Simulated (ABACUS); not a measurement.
Band-structure run of GaP (part 1 of 2)

- system: GaP (P6₃mc, 4 atoms in the cell)
- method: Kohn-Sham DFT of a periodic cell, AM05, PseudoDojo NC SR 0.5 PBE stringent, no spin polarisation (ABACUS 3.10.1)

The structure derives from a Materials Project entry. It belongs to a series of runs on one base structure; here: bands on the converged density.

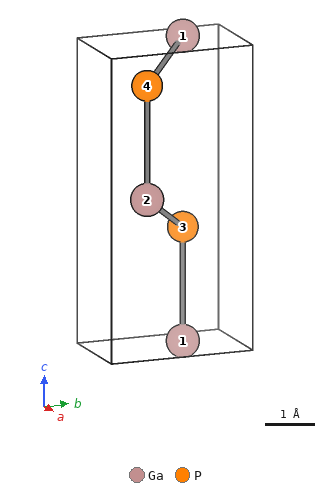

The input geometry (ball-and-stick view of the cell of the calculation, seen slightly off an axis; atoms are numbered from 1 in the order of the input).

**The input**
```
INPUT_PARAMETERS
suffix              GaP
calculation         nscf
basis_type          pw
pseudo_dir          ./
symmetry            -1
dft_functional      GGA_X_AM05+GGA_C_AM05
ecutwfc             114.0
pseudo_rcut         10
nspin               1
nbands              38
ks_solver           dav
smearing_method     fd
smearing_sigma      0.00367493
scf_thr             1e-08
scf_nmax            100
mixing_type         broyden
mixing_beta         0.7
init_chg            file
pw_diag_thr         1e-07
out_band            1
kpar                4
```

**File STRU**
```
ATOMIC_SPECIES
Ga 69.7230 Ga.upf
P 30.9738 P.upf

LATTICE_CONSTANT
1.8897261246

LATTICE_VECTORS
3.8417188846 0.0000000000 0.0000000000
-1.9208594423 3.3270261483 0.0000000000
0.0000000000 0.0000000000 6.3329327300

ATOMIC_POSITIONS
Cartesian

Ga
0.0
2
-0.0000000002 2.2180174323 0.0003450815 1 1 1
1.9208594425 1.1090087160 3.1668114465 1 1 1

P
0.0
2
-0.0000000002 2.2180174323 2.3681717595 1 1 1
1.9208594425 1.1090087160 5.5346381245 1 1 1
```

**File KPT**
```
K_POINTS
12
Line
0.00000000 0.00000000 0.00000000 10 // G
0.50000000 0.00000000 0.00000000 10 // M
0.33333333 0.33333333 0.00000000 10 // K
0.00000000 0.00000000 0.00000000 10 // G
0.00000000 0.00000000 0.50000000 10 // A
0.50000000 0.00000000 0.50000000 10 // L
0.33333333 0.33333333 0.50000000 10 // H
0.00000000 0.00000000 0.50000000 1 // A
0.50000000 0.00000000 0.50000000 10 // L
0.50000000 0.00000000 0.00000000 1 // M
0.33333333 0.33333333 0.00000000 10 // K
0.33333333 0.33333333 0.50000000 1 // H
```

Launch command:
```bash
OMP_NUM_THREADS=1 mpirun -np 4 abacus > log
```

**Output**
```
ABACUS v3.10.1

               Atomic-orbital Based Ab-initio Computation at UStc

 ------------------------------------------------------------------------------------

 READING GENERAL INFORMATION
                           global_out_dir = OUT.GaP/
                           global_in_card = INPUT
                               pseudo_dir = ./
                              orbital_dir =
                                    DSIZE = 4
                                    GSIZE = 1

 READING UNITCELL INFORMATION
                                    ntype = 2
                  lattice constant (Bohr) = 1.88973
              lattice constant (Angstrom) = 1

 READING ATOM TYPE 1
                               atom label = Ga
                      L=0, number of zeta = 1
                      L=1, number of zeta = 1
                      L=2, number of zeta = 1
             number of atom for this type = 2

 READING ATOM TYPE 2
                               atom label = P
                      L=0, number of zeta = 1
                      L=1, number of zeta = 1
                      L=2, number of zeta = 1
             number of atom for this type = 2

                        TOTAL ATOM NUMBER = 4
CARTESIAN COORDINATES ( UNIT =       1.889726124600 Bohr ).
    atom                   x                   y                   z     mag                  vx                  vy                  vz
tauc_Ga1           -0.0000000002        2.2180174323        0.0003450815  0.0000        0.0000000000        0.0000000000        0.0000000000
tauc_Ga2            1.9208594425        1.1090087160        3.1668114465  0.0000        0.0000000000        0.0000000000        0.0000000000
tauc_P1           -0.0000000002        2.2180174323        2.3681717595  0.0000        0.0000000000        0.0000000000        0.0000000000
tauc_P2            1.9208594425        1.1090087160        5.5346381245  0.0000        0.0000000000        0.0000000000        0.0000000000

                          Volume (Bohr^3) = 546.24
                             Volume (A^3) = 80.9443

 Lattice vectors: (Cartesian coordinate: in unit of a_0)
             +3.84172                  +0                  +0
             -1.92086            +3.32703                  +0
                   +0                  +0            +6.33293
 Reciprocal vectors: (Cartesian coordinate: in unit of 2 pi/a_0)
              +0.2603           +0.150284                  -0
                   -0           +0.300569                  -0
                   +0                  -0           +0.157905
 The esolver type has been set to : ksdft_pw

                PAO radial cut off (Bohr) = 10

 Read in pseudopotential file is Ga.upf
                     pseudopotential type = NC
          exchange-correlation functional = PBE
                 nonlocal core correction = 1
                        valence electrons = 21
                                     lmax = 2
                           number of zeta = 5
                     number of projectors = 6
                           L of projector = 0
                           L of projector = 0
                           L of projector = 1
                           L of projector = 1
                           L of projector = 2
                           L of projector = 2
 XC functional updated to : GGA_X_AM05+GGA_C_AM05
          exchange-correlation functional = GGA_X_AM05+GGA_C_AM05
                PAO radial cut off (Bohr) = 10

 Read in pseudopotential file is P.upf
                     pseudopotential type = NC
          exchange-correlation functional = PBE
                 nonlocal core correction = 1
                        valence electrons = 5
                                     lmax = 2
                           number of zeta = 2
                     number of projectors = 6
                           L of projector = 0
                           L of projector = 0
                           L of projector = 1
                           L of projector = 1
                           L of projector = 2
                           L of projector = 2
 XC functional updated to : GGA_X_AM05+GGA_C_AM05
          exchange-correlation functional = GGA_X_AM05+GGA_C_AM05
     initial pseudo atomic orbital number = 34

 SETUP THE ELECTRONS NUMBER
            electron number of element Ga = 21
      total electron number of element Ga = 42
             electron number of element P = 5
       total electron number of element P = 10
            AUTOSET number of electrons:  = 52
                           occupied bands = 26
                                   NBANDS = 38
                                   NLOCAL = 36

%%%%%%%%%%%%%%%%%%%%%%%%%%%%%%%%%%%%%%%%%%%%%%%%%%%%%%%%%%%%%%%%%%%%%%%%%%%%%%%%%%%%%%%%%%%%%%%%%%%%%%%%%%
 Warning: the number of valence electrons in pseudopotential > 3 for Ga: [Ar] 3d10 4s2 4p1
 Pseudopotentials with additional electrons can yield (more) accurate outcomes, but may be less efficient.
 If you're confident that your chosen pseudopotential is appropriate, you can safely ignore this warning.
%%%%%%%%%%%%%%%%%%%%%%%%%%%%%%%%%%%%%%%%%%%%%%%%%%%%%%%%%%%%%%%%%%%%%%%%%%%%%%%%%%%%%%%%%%%%%%%%%%%%%%%%%%

 SETUP THE PLANE WAVE BASIS
 energy cutoff for charge/potential (unit:Ry) = 456
            fft grid for charge/potential = [ 50, 50, 81 ]
                        fft grid division = [ 1, 1, 1 ]
        big fft grid for charge/potential = [ 50, 50, 81 ]
                                     nbxx = 202500
                                     nrxx = 202500

 SETUP PLANE WAVES FOR CHARGE/POTENTIAL
                    number of plane waves = 89751
                         number of sticks = 1651

 PARALLEL PW FOR CHARGE/POTENTIAL
     PROC   COLUMNS(POT)             PW
        1           1651          89751
 --------------- sum -------------------
        1           1651          89751
                            number of |g| = 3921
                                  max |g| = 41.2463
                                  min |g| = 0

----------- Double Check Mixing Parameters Begin ------------
mixing_type: broyden
mixing_beta: 0.7
mixing_gg0: 1
mixing_gg0_min: 0.1
mixing_ndim: 8
----------- Double Check Mixing Parameters End ------------

 SETUP K-POINTS
                                    nspin = 1
                                   nkstot = 93
K-POINTS DIRECT COORDINATES
 KPOINTS    DIRECT_X    DIRECT_Y    DIRECT_Z  WEIGHT
       1  0.00000000  0.00000000  0.00000000  1.0000
       2  0.05000000  0.00000000  0.00000000  1.0000
       3  0.10000000  0.00000000  0.00000000  1.0000
       4  0.15000000  0.00000000  0.00000000  1.0000
       5  0.20000000  0.00000000  0.00000000  1.0000
       6  0.25000000  0.00000000  0.00000000  1.0000
       7  0.30000000  0.00000000  0.00000000  1.0000
       8  0.35000000  0.00000000  0.00000000  1.0000
       9  0.40000000  0.00000000  0.00000000  1.0000
      10  0.45000000  0.00000000  0.00000000  1.0000
      11  0.50000000  0.00000000  0.00000000  1.0000
      12  0.48333333  0.03333333  0.00000000  1.0000
      13  0.46666667  0.06666667  0.00000000  1.0000
      14  0.45000000  0.10000000  0.00000000  1.0000
      15  0.43333333  0.13333333  0.00000000  1.0000
      16  0.41666666  0.16666666  0.00000000  1.0000
      17  0.40000000  0.20000000  0.00000000  1.0000
      18  0.38333333  0.23333333  0.00000000  1.0000
      19  0.36666666  0.26666666  0.00000000  1.0000
      20  0.35000000  0.30000000  0.00000000  1.0000
      21  0.33333333  0.33333333  0.00000000  1.0000
      22  0.30000000  0.30000000  0.00000000  1.0000
      23  0.26666666  0.26666666  0.00000000  1.0000
      24  0.23333333  0.23333333  0.00000000  1.0000
      25  0.20000000  0.20000000  0.00000000  1.0000
      26  0.16666666  0.16666666  0.00000000  1.0000
      27  0.13333333  0.13333333  0.00000000  1.0000
      28  0.10000000  0.10000000  0.00000000  1.0000
      29  0.06666667  0.06666667  0.00000000  1.0000
      30  0.03333333  0.03333333  0.00000000  1.0000
[... 63 further k points ...]

           k-point number in this process = 24
       minimum distributed K point number = 23

[... K-POINTS CARTESIAN COORDINATES: 24 rows ...]

[... K-POINTS DIRECT COORDINATES: 24 rows ...]

 SETUP PLANE WAVES FOR WAVE FUNCTIONS
     energy cutoff for wavefunc (unit:Ry) = 114
              fft grid for wave functions = [ 50, 50, 81 ]
                    number of plane waves = 13117
                         number of sticks = 451

 PARALLEL PW FOR WAVE FUNCTIONS
     PROC   COLUMNS(POT)             PW
        1            451          13117
 --------------- sum -------------------
        1            451          13117

 SETUP NONLOCAL PSEUDOPOTENTIALS IN PLANE WAVE BASIS
 Ga non-local projectors:
 projector 1 L=0
 projector 2 L=0
 projector 3 L=1
 projector 4 L=1
 projector 5 L=2
 projector 6 L=2
 P non-local projectors:
 projector 1 L=0
 projector 2 L=0
 projector 3 L=1
 projector 4 L=1
 projector 5 L=2
 projector 6 L=2
      TOTAL NUMBER OF NONLOCAL PROJECTORS = 72

 Init Non-Local PseudoPotential table :
 Init Non-Local-Pseudopotential done.

                                     npwx = 11285

 Make real space PAO into reciprocal space.
       max mesh points in Pseudopotential = 1001
     dq(describe PAO in reciprocal space) = 0.01
                                    max q = 1286

 number of pseudo atomic orbitals for Ga is 5
WARNING: norm of atomic wavefunction # 4 of atomic type Ga is 0.999997, renormalized
WARNING: norm of atomic wavefunction # 5 of atomic type Ga is 0.998668, renormalized

 number of pseudo atomic orbitals for P is 2
WARNING: norm of atomic wavefunction # 2 of atomic type P is 0.999977, renormalized

 -------------------------------------------
 NONSELF-CONSISTENT
 -------------------------------------------
                                 init_chg = file
 try to read charge from file
 Read in the charge density: OUT.GaP//GaP-CHARGE-DENSITY.restart

 PW ALGORITHM --------------- ION=   1  ELEC=   1--------------------------------

 k(1/93) Iter steps (avg)=12 threshold=1e-07
 k(2/93) Iter steps (avg)=12 threshold=1e-07
 k(3/93) Iter steps (avg)=12 threshold=1e-07
 k(4/93) Iter steps (avg)=11 threshold=1e-07
 k(5/93) Iter steps (avg)=11 threshold=1e-07
 k(6/93) Iter steps (avg)=11 threshold=1e-07
 k(7/93) Iter steps (avg)=11 threshold=1e-07
 k(8/93) Iter steps (avg)=10 threshold=1e-07
 k(9/93) Iter steps (avg)=11 threshold=1e-07
 k(10/93) Iter steps (avg)=12 threshold=1e-07
 k(11/93) Iter steps (avg)=14 threshold=1e-07
 k(12/93) Iter steps (avg)=18 threshold=1e-07
 k(13/93) Iter steps (avg)=14 threshold=1e-07
 k(14/93) Iter steps (avg)=13 threshold=1e-07
 k(15/93) Iter steps (avg)=11 threshold=1e-07
 k(16/93) Iter steps (avg)=11 threshold=1e-07
 k(17/93) Iter steps (avg)=12 threshold=1e-07
 k(18/93) Iter steps (avg)=11 threshold=1e-07
 k(19/93) Iter steps (avg)=11 threshold=1e-07
 k(20/93) Iter steps (avg)=11 threshold=1e-07
 k(21/93) Iter steps (avg)=10 threshold=1e-07
 k(22/93) Iter steps (avg)=11 threshold=1e-07
 k(23/93) Iter steps (avg)=11 threshold=1e-07
 k(24/93) Iter steps (avg)=13 threshold=1e-07
[... levels at 24 k points of this process ...]

 Density error is 0.00000000000
                          Error Threshold = 1.00000000000e-07
----------------------------------------------------------
     Energy           Rydberg                 eV
```
